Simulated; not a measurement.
# C3H5N: single points with varied inputs

Aim: run C3H5N under a spread of inputs, and see what each costs and gives.

Method: the settings change from run to run; program: unnamed code, Gaussian basis.

## Step 1: The relaxed structure

The structure was relaxed beforehand with PBE0-D4 in a triple-zeta def2 set.

9 atoms, charge 0, spin multiplicity 1.

Atoms are counted from 1 here; the program's logs count them from 0.

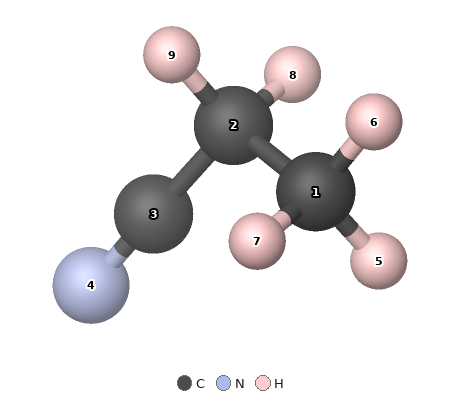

The geometry (carbon dark grey, nitrogen light blue, hydrogen pink); atoms are numbered from 1 in the order of the file.

## Step 2: wB97/6-31G*

This run has charge -1, multiplicity 2, a grid of angular degree 23, high accuracy.

File in.yaml:

```yaml
crystal:
  periodic: [false, false, false]
  atoms:
    - {symbol: C, position_ang: [-0.396788, 0.822715, -0.440024]}
    - {symbol: C, position_ang: [-0.107187, -0.323524, 0.524463]}
    - {symbol: C, position_ang: [0.990600, -1.164625, 0.073116]}
    - {symbol: N, position_ang: [1.860117, -1.817846, -0.299389]}
    - {symbol: H, position_ang: [-0.668865, 0.443436, -1.425608]}
    - {symbol: H, position_ang: [-1.223683, 1.425154, -0.061651]}
    - {symbol: H, position_ang: [0.475928, 1.466786, -0.553128]}
    - {symbol: H, position_ang: [-0.989322, -0.958059, 0.648542]}
    - {symbol: H, position_ang: [0.147499, 0.059664, 1.516679]}
basis:
  gaussian: {orbitals: "6-31G*", final_grid: {core_spheres: 8, valence_spheres: 7, degree: 23}}
total_charge: -1
magnetization: {spin_polarized: true, initial_magnetization: 1}
hamiltonian: {xc: {name: wB97}}
accuracy: high
output: {forces: true}
```

Command:

```bash
> dft run in.yaml --threads 4 --pin off --events-out ev --progress --plain --max-ram 10444MiB
```

What it wrote, cut to the lines that bear on the results:

```text
Functional definition: wB97
  name "wB97"
  cite "Chai & Head-Gordon, J. Chem. Phys. 128, 084106 (2008) doi:10.1063/1.2834918"
  cite "Becke, J. Chem. Phys. 107, 8554 (1997) doi:10.1063/1.475007"
[...]
  # The coefficients of nought are those of the uniform gas.
[...]
      + integral(e_c_pw_opposite_spin*poly(b97_u_opposite, 1, cos1, cos2, cos3, cos4))
1615 factors; integrals over basis functions are off by at most 3.4e-9 eV
443 factors; integrals over basis functions are off by at most 2.2e-9 eV
[...]
mean field -4677.41804245 eV, -171.8919425920 hartree, gradient 5.0e-8 eV, S^2 0.754649; 4 other end points of the search recorded, 0 dependent functions left out
[...]
reference -4677.41804199 eV, -171.8919425755 hartree; 16, 15 occupied and 54, 55 virtual orbitals, 1615 factors
Total energy: -4677.41804199 eV, -171.8919425755 hartree
Atom 0 at    -0.396788     0.822715    -0.440024 Å, force    -0.313920     0.294611     0.065939 eV/Å
Atom 1 at    -0.107187    -0.323524     0.524463 Å, force     2.049392    -1.730075    -0.656705 eV/Å
Atom 2 at     0.990600    -1.164625     0.073116 Å, force    -6.078458     5.004590     2.087077 eV/Å
Atom 3 at     1.860117    -1.817846    -0.299389 Å, force     6.189308    -5.024645    -2.211478 eV/Å
Atom 4 at    -0.668865     0.443436    -1.425608 Å, force    -0.030381    -0.215528    -0.236080 eV/Å
Atom 5 at    -1.223683     1.425154    -0.061651 Å, force    -0.923108     0.787050     0.287725 eV/Å
Atom 6 at     0.475928     1.466786    -0.553128 Å, force     0.307685     0.087164     0.022417 eV/Å
Atom 7 at    -0.989322    -0.958059     0.648542 Å, force    -1.116942    -0.065320    -0.075015 eV/Å
Atom 8 at     0.147499     0.059664     1.516679 Å, force    -0.083577     0.862154     0.716119 eV/Å
Dipole moment:    -0.667528     0.616634     0.150826 e Å
```

It took 2.5 s on 4 threads of Arm Neoverse V1, shared host.

Largest force 8.273 eV/Å, ⟨S²⟩ 0.755.

## Step 3: B97M-V/def2-TZVPP

Changes to in.yaml since step 2:

```diff
@@ -13,7 +13,4 @@
 basis:
-  gaussian: {orbitals: "6-31G*", final_grid: {core_spheres: 8, valence_spheres: 7, degree: 23}}
-total_charge: -1
-magnetization: {spin_polarized: true, initial_magnetization: 1}
-hamiltonian: {xc: {name: wB97}}
-accuracy: high
+  gaussian: {orbitals: def2-TZVPP}
+hamiltonian: {xc: {name: B97M-V}}
 output: {forces: true}
```

The command is unchanged.

What it wrote, cut to the lines that bear on the results:

```text
Functional definition: B97M-V
  name "B97M-V"
  cite "Mardirossian & Head-Gordon, J. Chem. Phys. 142, 074111 (2015) doi:10.1063/1.4907719"
  cite "Becke, J. Chem. Phys. 107, 8554 (1997) doi:10.1063/1.475007"
  cite "Vydrov & Van Voorhis, J. Chem. Phys. 133, 244103 (2010) doi:10.1063/1.3521275"
  # Of w^i u^j: cxij and so on, Table III.
[...]
  gx(w, u) = cx00 + cx01*u + cx02*u^2 + (cx10 + cx11*u)*w
  gss(w, u) = css00 + css02*u^2 + css10*w + (css32*w^3 + css42*w^4)*u^2
  gos(w, u) = cos00 + cos01*u + cos03*u^3 + cos10*w + cos32*w^3*u^2
[...]
      + integral(e_c_pw_mod_opposite_spin*gos(b97_w_opposite, b97_u_opposite)) + vv10(b, c)
990 factors; their error is unknown
[...]
mean field -4683.78465945 eV, -172.1259114514 hartree, gradient 7.4e-5 eV, S^2 0.000000; 0 other end points of the search recorded, 0 dependent functions left out
[...]
reference -4683.78471120 eV, -172.1259133533 hartree; 15, 15 occupied and 179, 179 virtual orbitals, 990 factors
Total energy: -4683.78471120 eV, -172.1259133533 hartree
Atom 0 at    -0.396788     0.822715    -0.440024 Å, force    -0.033869     0.096598    -0.068829 eV/Å
Atom 1 at    -0.107187    -0.323524     0.524463 Å, force     0.039360    -0.109867     0.077531 eV/Å
Atom 2 at     0.990600    -1.164625     0.073116 Å, force    -0.174607     0.135186     0.069838 eV/Å
Atom 3 at     1.860117    -1.817846    -0.299389 Å, force     0.038075    -0.025209    -0.020542 eV/Å
Atom 4 at    -0.668865     0.443436    -1.425608 Å, force     0.056794     0.083457     0.198026 eV/Å
Atom 5 at    -1.223683     1.425154    -0.061651 Å, force     0.169253    -0.113664    -0.089158 eV/Å
Atom 6 at     0.475928     1.466786    -0.553128 Å, force    -0.180576    -0.128404     0.017436 eV/Å
Atom 7 at    -0.989322    -0.958059     0.648542 Å, force     0.155712     0.131997    -0.005922 eV/Å
Atom 8 at     0.147499     0.059664     1.516679 Å, force    -0.070141    -0.070095    -0.178379 eV/Å
Dipole moment:    -0.628268     0.506991     0.228214 e Å
```

Run time: 5.5 s. Hardware: 4 threads of Arm Neoverse V1, shared host.

Largest force 0.232 eV/Å, dipole 4.03 D.

## Step 4: B3LYP5/def2-mTZVPP

Changes to in.yaml since step 3:

```diff
@@ -13,4 +13,4 @@
 basis:
-  gaussian: {orbitals: def2-TZVPP}
-hamiltonian: {xc: {name: B97M-V}}
+  gaussian: {orbitals: def2-mTZVPP}
+hamiltonian: {xc: {name: B3LYP5}}
 output: {forces: true}
```

Launched as before.

What it wrote, cut to the lines that bear on the results:

```text
Functional definition: B3LYP5
  name "B3LYP5"
  cite "Stephens, Devlin, Chabalowski & Frisch, J. Phys. Chem. 98, 11623 (1994) doi:10.1021/j100096a001"
  cite "Becke, Phys. Rev. A 38, 3098 (1988) doi:10.1103/PhysRevA.38.3098"
  cite "Lee, Yang & Parr, Phys. Rev. B 37, 785 (1988) doi:10.1103/PhysRevB.37.785"
  cite "Vosko, Wilk & Nusair, Can. J. Phys. 58, 1200 (1980) doi:10.1139/p80-159"
[...]
983 factors; integrals over basis functions are off by at most 1.1e-3 eV
[...]
mean field -4680.91360486 eV, -172.0204021414 hartree, gradient 8.4e-5 eV, S^2 0.000000; 0 other end points of the search recorded, 0 dependent functions left out
[...]
reference -4680.91381867 eV, -172.0204099987 hartree; 15, 15 occupied and 91, 91 virtual orbitals, 983 factors
Total energy: -4680.91381867 eV, -172.0204099987 hartree
Atom 0 at    -0.396788     0.822715    -0.440024 Å, force    -0.059816     0.191346    -0.145969 eV/Å
Atom 1 at    -0.107187    -0.323524     0.524463 Å, force    -0.060001    -0.105969     0.203082 eV/Å
Atom 2 at     0.990600    -1.164625     0.073116 Å, force     0.015745    -0.032621     0.017286 eV/Å
Atom 3 at     1.860117    -1.817846    -0.299389 Å, force     0.167417    -0.127171    -0.070342 eV/Å
Atom 4 at    -0.668865     0.443436    -1.425608 Å, force    -0.015581     0.007380    -0.025655 eV/Å
Atom 5 at    -1.223683     1.425154    -0.061651 Å, force    -0.020135     0.024148    -0.002284 eV/Å
Atom 6 at     0.475928     1.466786    -0.553128 Å, force     0.008260     0.029054    -0.007175 eV/Å
Atom 7 at    -0.989322    -0.958059     0.648542 Å, force    -0.024160     0.001294     0.010766 eV/Å
Atom 8 at     0.147499     0.059664     1.516679 Å, force    -0.011728     0.012537     0.020291 eV/Å
Dipole moment:    -0.640812     0.516435     0.233570 e Å
```

Run time: 1.1 s. Hardware: 4 threads of Arm Neoverse V1, shared host.

Largest force 0.248 eV/Å, dipole 4.11 D.

## Step 5: B3LYP5/x2c-TZVPPall

Options: charge +1, multiplicity 2, atoms shaken by 0.15 Å, finite nuclei.

File in.yaml:

```yaml
crystal:
  periodic: [false, false, false]
  atoms:
    - {symbol: C, position_ang: [-0.522014, 1.023104, -0.581051]}
    - {symbol: C, position_ang: [-0.043382, -0.345893, 0.496435]}
    - {symbol: C, position_ang: [0.706406, -1.171055, 0.220324]}
    - {symbol: N, position_ang: [1.568501, -1.895492, -0.392588]}
    - {symbol: H, position_ang: [-0.250819, 0.724772, -1.561146]}
    - {symbol: H, position_ang: [-1.100769, 1.271791, 0.115261]}
    - {symbol: H, position_ang: [0.545043, 1.131297, -0.569168]}
    - {symbol: H, position_ang: [-1.130493, -0.934635, 0.497689]}
    - {symbol: H, position_ang: [0.138475, -0.075181, 1.118921]}
basis:
  gaussian: {orbitals: x2c-TZVPPall, nuclear_model: gaussian}
total_charge: 1
magnetization: {spin_polarized: true, initial_magnetization: 1}
hamiltonian: {xc: {name: B3LYP5}}
output: {forces: true}
```

Same command.

What it wrote, cut to the lines that bear on the results:

```text
Functional definition: B3LYP5
  name "B3LYP5"
  cite "Stephens, Devlin, Chabalowski & Frisch, J. Phys. Chem. 98, 11623 (1994) doi:10.1021/j100096a001"
  cite "Becke, Phys. Rev. A 38, 3098 (1988) doi:10.1103/PhysRevA.38.3098"
  cite "Lee, Yang & Parr, Phys. Rev. B 37, 785 (1988) doi:10.1103/PhysRevB.37.785"
  cite "Vosko, Wilk & Nusair, Can. J. Phys. 58, 1200 (1980) doi:10.1139/p80-159"
[...]
990 factors; their error is unknown
[...]
mean field -4660.77711989 eV, -171.2803999678 hartree, gradient 1.7e-5 eV, S^2 0.769069; 2 other end points of the search recorded, 0 dependent functions left out
[...]
reference -4660.77734670 eV, -171.2804083030 hartree; 15, 14 occupied and 179, 180 virtual orbitals, 990 factors
Total energy: -4660.77734670 eV, -171.2804083030 hartree
Relativity: scalar
Atom 0 at    -0.522014     1.023104    -0.581051 Å, force     7.838856    -4.505768    -3.877908 eV/Å
Atom 1 at    -0.043382    -0.345893     0.496435 Å, force   -25.317451    -7.485926   -33.708879 eV/Å
Atom 2 at     0.706406    -1.171055     0.220324 Å, force    16.759517   -17.041809   -10.064291 eV/Å
Atom 3 at     1.568501    -1.895492    -0.392588 Å, force    -3.835681     2.937404     3.260928 eV/Å
Atom 4 at    -0.250819     0.724772    -1.561146 Å, force    -3.007774    -0.605277    -1.991416 eV/Å
Atom 5 at    -1.100769     1.271791     0.115261 Å, force    -5.433966     3.476329     4.163154 eV/Å
Atom 6 at     0.545043     1.131297    -0.569168 Å, force     0.940627     2.541773     1.772350 eV/Å
Atom 7 at    -1.130493    -0.934635     0.497689 Å, force     1.812065     1.489050     0.002135 eV/Å
Atom 8 at     0.138475    -0.075181     1.118921 Å, force    10.243808    19.194225    40.443929 eV/Å
Dipole moment:    -0.576097     0.532057     0.151635 e Å
```

It took 4.5 s on 4 threads of Arm Neoverse V1, shared host; peak memory 0.43 GiB.

Largest force 45.925 eV/Å, ⟨S²⟩ 0.769.

## Step 6: CAM-B3LYP/aug-cc-pVTZ

Options: unrestricted orbitals, coordinates scaled by 1.25, the search for lower states set to full.

File in.yaml:

```yaml
crystal:
  periodic: [false, false, false]
  atoms:
    - {symbol: C, position_ang: [-0.495985, 1.028394, -0.550030]}
    - {symbol: C, position_ang: [-0.133984, -0.404405, 0.655579]}
    - {symbol: C, position_ang: [1.238249, -1.455781, 0.091395]}
    - {symbol: N, position_ang: [2.325146, -2.272307, -0.374236]}
    - {symbol: H, position_ang: [-0.836081, 0.554295, -1.782010]}
    - {symbol: H, position_ang: [-1.529603, 1.781442, -0.077064]}
    - {symbol: H, position_ang: [0.594910, 1.833482, -0.691410]}
    - {symbol: H, position_ang: [-1.236653, -1.197574, 0.810677]}
    - {symbol: H, position_ang: [0.184374, 0.074579, 1.895849]}
basis:
  gaussian: {orbitals: aug-cc-pVTZ}
magnetization: {spin_polarized: true, initial_magnetization: 0}
hamiltonian: {xc: {name: CAM-B3LYP}}
scf: {lower_state_search: full}
output: {forces: true}
```

Same command.

What it wrote, cut to the lines that bear on the results:

```text
Functional definition: CAM-B3LYP
  name "CAM-B3LYP"
  cite "Yanai, Tew & Handy, Chem. Phys. Lett. 393, 51 (2004) doi:10.1016/j.cplett.2004.06.011"
  cite "Iikura, Tsuneda, Yanai & Hirao, J. Chem. Phys. 115, 3540 (2001) doi:10.1063/1.1383587"
  cite "Becke, Phys. Rev. A 38, 3098 (1988) doi:10.1103/PhysRevA.38.3098"
  cite "Lee, Yang & Parr, Phys. Rev. B 37, 785 (1988) doi:10.1103/PhysRevB.37.785"
  cite "Vosko, Wilk & Nusair, Can. J. Phys. 58, 1200 (1980) doi:10.1139/p80-159"
[...]
  # Exact exchange under (alpha + beta erf(omega r))/r, Becke's under what is left of 1/r.
[...]
1116 factors; their error is unknown
486 factors; integrals over basis functions are off by at most 3.6e-5 eV
[...]
mean field -4671.68741980 eV, -171.6813460944 hartree, gradient 1.4e-5 eV, S^2 0.000000; 2 other end points of the search recorded, 0 dependent functions left out
[...]
Total energy: -4671.68757674 eV, -171.6813518617 hartree
Atom 0 at    -0.495985     1.028394    -0.550030 Å, force     0.029000     0.548294    -0.680564 eV/Å
Atom 1 at    -0.133984    -0.404405     0.655579 Å, force    -0.487241    -0.156822     0.822767 eV/Å
Atom 2 at     1.238249    -1.455781     0.091395 Å, force     7.732484    -5.700931    -3.438611 eV/Å
Atom 3 at     2.325146    -2.272307    -0.374236 Å, force   -11.394602     8.562375     4.878812 eV/Å
Atom 4 at    -0.836081     0.554295    -1.782010 Å, force     1.201810     1.466408     4.343497 eV/Å
Atom 5 at    -1.529603     1.781442    -0.077064 Å, force     3.543375    -2.744542    -1.430310 eV/Å
Atom 6 at     0.594910     1.833482    -0.691410 Å, force    -3.691638    -2.907819     0.614134 eV/Å
Atom 7 at    -1.236653    -1.197574     0.810677 Å, force     3.919301     2.602370    -0.732909 eV/Å
Atom 8 at     0.184374     0.074579     1.895849 Å, force    -0.852489    -1.669335    -4.376816 eV/Å
Dipole moment:    -0.783657     0.669266     0.241450 e Å
```

Run time: 18 s. Hardware: 4 threads of Arm Neoverse V1, shared host; peak memory 1.3 GiB.

Largest force 15.065 eV/Å, dipole 5.08 D, ⟨S²⟩ 0.000.

[end of part 1 of 2]
